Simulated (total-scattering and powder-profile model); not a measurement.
# PbBiIO₂: one structure, two pair distribution functions

PbBiIO₂ (space group I4mm, No. 107), a = 4.073 Å and c = 13.883 Å (computed by DFT). Both functions were computed from this structure, cut at Q = 22 Å⁻¹.

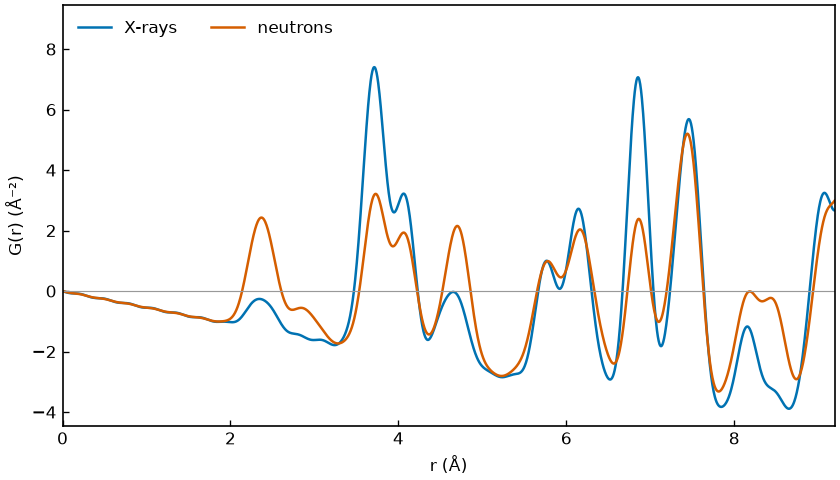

Every pair of atoms contributes at the same distance to both curves, but not with the same weight, since it counts by the product of what both atoms scatter. Bi–Bi pairs, nearest at 4.07 Å, have a weight of 3.15 with X-rays and 1.50 with neutrons (1 would be a pair of average scatterers). X-rays weigh atoms by their electrons (Bi 83, Pb 82, I 53 and O 8), neutrons by nuclear scattering lengths (Bi 8.5 fm, Pb 9.4 fm, I 5.3 fm and O 5.8 fm). Whether PbBiIO₂ takes this structure at room conditions isn't tested here.
